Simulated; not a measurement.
**BHO (singlet): correlated methods under varied settings at a displaced geometry (v2)**

Aim: run BHO (singlet) at one geometry under a spread of methods and options, and see what each costs and gives.

The runs use an electronic-structure code, Gaussian basis; the settings change from run to run.

7 further runs of the same task are left out: 1 for a known fault of the program, 1 for a mislabelled method, 5 set aside as unsound or not needed.

## 1. The geometry

The geometry is a PBE0/def2-TZVP stationary point (not a proven minimum) with its atoms shifted at random (size 0.100 Å).

3 atoms, charge 0, spin multiplicity 1.

Atoms are counted from 1 here; the program's logs count them from 0.

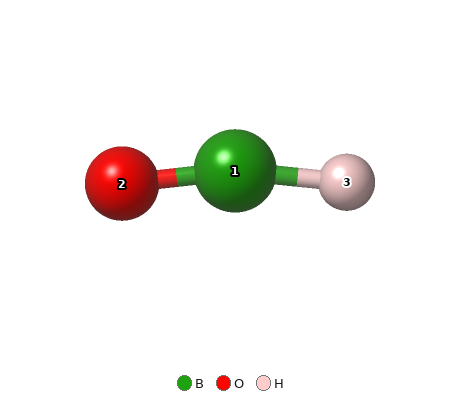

The structure; boron green, oxygen red, hydrogen pink; atoms are numbered from 1 in the order of the file.

## 2. CCSD(T)/cc-pVDZ

Contents of in.yaml:

```yaml
crystal:
  periodic: [false, false, false]
  atoms:
    - {symbol: B, position_ang: [0.084376, 0.005225, 0.003416]}
    - {symbol: O, position_ang: [-0.080498, 0.013599, -1.182952]}
    - {symbol: H, position_ang: [-0.003878, -0.018825, 1.179536]}
basis:
  gaussian: {orbitals: cc-pVDZ}
magnetization: {spin_polarized: true, initial_magnetization: 0}
hamiltonian: {xc: {name: B3LYP}}
correlation: {method: ccsd_t, electrons: outside_noble_gas}
output: {forces: true}
```

On the command line:

```bash
dft run in.yaml --threads 1 --pin off --events-out ev --progress --plain --max-ram 2393MiB
```

Output, cut to the lines that bear on the results:

```text
Functional definition: B3LYP
  name "B3LYP"
  cite "Stephens, Devlin, Chabalowski & Frisch, J. Phys. Chem. 98, 11623 (1994) doi:10.1021/j100096a001"
  cite "Becke, Phys. Rev. A 38, 3098 (1988) doi:10.1103/PhysRevA.38.3098"
  cite "Lee, Yang & Parr, Phys. Rev. B 37, 785 (1988) doi:10.1103/PhysRevB.37.785"
  cite "Vosko, Wilk & Nusair, Can. J. Phys. 58, 1200 (1980) doi:10.1139/p80-159"
[...]
302 factors; integrals over basis functions are off by at most 1.3e-3 eV
[...]
mean field -2740.68172257 eV, -100.7181956038 hartree, gradient 5.6e-6 eV, S^2 0.000000; 0 other end points of the search recorded, 0 dependent functions left out
2 core orbitals not correlated: weight in the atoms' cores, before any rotation towards them, 1.000 or more for the frozen orbitals, at most 0.000 for the correlated occupied ones
reference -2725.52818990 eV, -100.1613135494 hartree; 5, 5 occupied and 26, 26 virtual orbitals, 302 factors
second order -7.69691934 eV of doubles, -0.21583647 eV of singles
cycle   1  -7.32333475 eV  change    5.8e-1 eV  update   1.1e-1
[...]
cycle  11  -7.71494666 eV  change   -9.0e-7 eV  update   1.0e-6
perturbative correction -0.28962701 eV, -0.0106435963 hartree
[...]
Total energy: -2733.53276357 eV, -100.4554762060 hartree
Atom 0 at     0.084376     0.005225     0.003416 Å, force    -0.582502    -0.060356     1.517757 eV/Å
Atom 1 at    -0.080498     0.013599    -1.182952 Å, force     0.179450     0.037380    -1.660074 eV/Å
Atom 2 at    -0.003878    -0.018825     1.179536 Å, force     0.403051     0.022976     0.142317 eV/Å
Dipole moment:     0.068501    -0.003173     0.473439 e Å
```

Run time: 2.1 s. Hardware: 1 thread of Arm Neoverse V1, shared host.

From the report: ⟨S²⟩ of the determinant 0.000 (pure singlet: 0.00); correlation -8.0046 eV; T1 0.007; largest double amplitude 0.06. The orbitals are Kohn-Sham ones, so correlation energy and T1 don't compare with those on Hartree-Fock orbitals.

## 3. CCSD on UHF/STO-3G

in.yaml: that of step 2 with these lines changed.

```diff
@@ -7,6 +7,6 @@
 basis:
-  gaussian: {orbitals: cc-pVDZ}
+  gaussian: {orbitals: STO-3G}
 magnetization: {spin_polarized: true, initial_magnetization: 0}
-hamiltonian: {xc: {name: B3LYP}}
-correlation: {method: ccsd_t, electrons: outside_noble_gas}
+correlation: {method: ccsd, electrons: outside_noble_gas}
+scf: {lower_state_search: full}
 output: {forces: true}
```

Launched as before.

Output, cut to the lines that bear on the results:

```text
Functional definition: HF
  name "HF"
  cite "Fock, Z. Phys. 61, 126 (1930) doi:10.1007/BF01340294"
  parent pbe
[...]
148 factors; integrals over basis functions are off by at most 3.8e-5 eV
[...]
mean field -2689.09792551 eV, -98.8225260264 hartree, gradient 6.7e-7 eV, S^2 0.000000; 2 other end points of the search recorded, 0 dependent functions left out
2 core orbitals not correlated: weight in the atoms' cores, before any rotation towards them, 1.000 or more for the frozen orbitals, at most 0.000 for the correlated occupied ones
reference -2689.09792551 eV, -98.8225260264 hartree; 5, 5 occupied and 4, 4 virtual orbitals, 148 factors
second order -3.41887835 eV of doubles, -0.00000000 eV of singles
cycle   1  -3.28451428 eV  change    1.3e-1 eV  update   1.2e-1
[...]
cycle  11  -3.63098654 eV  change   -6.8e-7 eV  update   6.4e-7
[...]
Total energy: -2692.72891204 eV, -98.9559623204 hartree
Atom 0 at     0.084376     0.005225     0.003416 Å, force    -0.633713    -0.067382     1.760383 eV/Å
Atom 1 at    -0.080498     0.013599    -1.182952 Å, force     0.209244     0.032753    -1.248020 eV/Å
Atom 2 at    -0.003878    -0.018825     1.179536 Å, force     0.424469     0.034629    -0.512362 eV/Å
Dipole moment:     0.038647    -0.000361     0.176409 e Å
```

Run time: 0.21 s. Hardware: 1 thread of Arm Neoverse V1, shared host.

From the report: ⟨S²⟩ of the determinant 0.000 (pure singlet: 0.00); correlation -3.6310 eV; T1 0.025; largest double amplitude 0.12.

## 4. CISD/x2c-TZVPPall

Contents of in.yaml:

```yaml
crystal:
  periodic: [false, false, false]
  atoms:
    - {symbol: B, position_ang: [0.084376, 0.005225, 0.003416]}
    - {symbol: O, position_ang: [-0.080498, 0.013599, -1.182952]}
    - {symbol: H, position_ang: [-0.003878, -0.018825, 1.179536]}
basis:
  gaussian: {orbitals: x2c-TZVPPall}
correlation: {active_space: {ras: {orbitals: [5, 0, 69], electrons: 10, max_holes: 2, max_particles: 2}, fixed_orbitals: true}}
accuracy: high
```

Same command.

Output:

```text
Functional definition: HF
  name "HF"
  cite "Fock, Z. Phys. 61, 126 (1930) doi:10.1007/BF01340294"
  parent pbe
  exchange = exact_x
  correlation = 0
1099 factors; integrals over basis functions are off by at most 3.6e-9 eV
mean field evaluation 1: about -2724.5885 eV, gradient 4.3e1 eV
mean field evaluation 2: about -2724.5891 eV, gradient 4.3e1 eV
mean field evaluation 4: about -2728.3127 eV, gradient 2.3e0 eV
mean field evaluation 8: about -2728.3402 eV, gradient 1.1e-4 eV
mean field -2728.34023341 eV, -100.2646542425 hartree, gradient 1.6e-8 eV, S^2 0.000000; 0 other end points of the search recorded, 0 dependent functions left out
reference -2728.34023341 eV, -100.2646542425 hartree; 7, 7 occupied and 69, 69 virtual orbitals, 1099 factors
state -2736.82422828 eV, -100.5764353033 hartree
Total energy: -2736.82422828 eV, -100.5764353033 hartree
Relativity: scalar
```

It took 4.1 s on 1 thread of Arm Neoverse V1, shared host; peak memory 0.26 GiB.

From the report: 86,228 determinants.

## 5. BCCD(T) on RHF/6-31G

Contents of in.yaml:

```yaml
crystal:
  periodic: [false, false, false]
  atoms:
    - {symbol: B, position_ang: [0.084376, 0.005225, 0.003416]}
    - {symbol: O, position_ang: [-0.080498, 0.013599, -1.182952]}
    - {symbol: H, position_ang: [-0.003878, -0.018825, 1.179536]}
basis:
  gaussian: {orbitals: 6-31G, fitting: {mean_field: def2-universal-jkfit}}
magnetization: {spin_polarized: false}
correlation: {method: bccd_t, electrons: valence, diis_vectors: 12}
output: {forces: true}
```

The command is unchanged.

Output, cut to the lines that bear on the results:

```text
Functional definition: HF
  name "HF"
  cite "Fock, Z. Phys. 61, 126 (1930) doi:10.1007/BF01340294"
  parent pbe
[...]
170 factors; integrals over basis functions are off by at most 3.3e-2 eV
[...]
mean field -2724.29873814 eV, -100.1161320305 hartree, gradient 9.8e-7 eV, S^2 0.000000; 0 other end points of the search recorded, 0 dependent functions left out
2 core orbitals not correlated: weight in the atoms' cores, before any rotation towards them, 1.000 or more for the frozen orbitals, at most 0.000 for the correlated occupied ones
reference -2724.29873814 eV, -100.1161320305 hartree; 5, 5 occupied and 13, 13 virtual orbitals, 170 factors
second order -5.25153174 eV of doubles, -0.00000000 eV of singles
cycle   1  -4.87153309 eV  change    3.8e-1 eV  update   1.1e-1
[...]
cycle  10  -5.23392105 eV  change    2.0e-6 eV  update   3.2e-6
perturbative correction -0.22971690 eV, -0.0084419404 hartree
[...]
Total energy: -2729.76237609 eV, -100.3169170218 hartree
Atom 0 at     0.084376     0.005225     0.003416 Å, force    -0.253162    -0.070351     3.460217 eV/Å
Atom 1 at    -0.080498     0.013599    -1.182952 Å, force    -0.112557     0.046064    -3.371043 eV/Å
Atom 2 at    -0.003878    -0.018825     1.179536 Å, force     0.365719     0.024287    -0.089174 eV/Å
Dipole moment:     0.073083    -0.003483     0.511349 e Å
```

Run time: 0.24 s. Hardware: 1 thread of Arm Neoverse V1, shared host.

From the report: correlation -5.4636 eV; largest double amplitude 0.08.

## 6. BCCD(T) on RHF/def2-SVPD

Contents of in.yaml:

```yaml
crystal:
  periodic: [false, false, false]
  atoms:
    - {symbol: B, position_ang: [0.084376, 0.005225, 0.003416]}
    - {symbol: O, position_ang: [-0.080498, 0.013599, -1.182952]}
    - {symbol: H, position_ang: [-0.003878, -0.018825, 1.179536]}
basis:
  gaussian: {orbitals: def2-SVPD}
magnetization: {spin_polarized: false}
correlation: {method: bccd_t, electrons: all}
accuracy: high
```

Same command.

Output, cut to the lines that bear on the results:

```text
Functional definition: HF
  name "HF"
  cite "Fock, Z. Phys. 61, 126 (1930) doi:10.1007/BF01340294"
  parent pbe
[...]
908 factors; integrals over basis functions are off by at most 3.3e-9 eV
[...]
mean field -2723.61528149 eV, -100.0910154621 hartree, gradient 2.7e-8 eV, S^2 0.000000; 0 other end points of the search recorded, 0 dependent functions left out
reference -2723.61528149 eV, -100.0910154621 hartree; 7, 7 occupied and 44, 44 virtual orbitals, 908 factors
second order -7.68888010 eV of doubles, -0.00000000 eV of singles
cycle   1  -7.49670751 eV  change    1.9e-1 eV  update   9.8e-2
[...]
cycle  21  -7.83195325 eV  change  -3.7e-10 eV  update   1.4e-9
perturbative correction -0.31859572 eV, -0.0117081766 hartree
Total energy: -2731.76583045 eV, -100.3905426118 hartree
```

Wall time 1.9 s (1 thread of Arm Neoverse V1, shared host).

From the report: correlation -8.1505 eV; largest double amplitude 0.04.

## 7. The runs in one table

```
                              level         correlated  functions  energy (eV)    time
CCSD(T)/cc-pVDZ (on B3LYP orbitals)  outside noble gas         33   -2733.5328   2.1 s
                 CCSD on UHF/STO-3G  outside noble gas         11   -2692.7289  0.21 s
                  CISD/x2c-TZVPPall  outside noble gas         76   -2736.8242   4.1 s
               BCCD(T) on RHF/6-31G            valence         20   -2729.7624  0.24 s
           BCCD(T) on RHF/def2-SVPD                all         51   -2731.7658   1.9 s
```

## 8. What came out

```
quantity                       value
    runs                           5
quickest  CCSD on UHF/STO-3G, 0.21 s
 slowest    CISD/x2c-TZVPPall, 4.1 s
```

What this shows: Total energies in different bases, with other cores or another treatment of relativity can't be set against each other. CISD/x2c-TZVPPall took 20 times as long as CCSD on UHF/STO-3G; the jobs differ in more than the method.
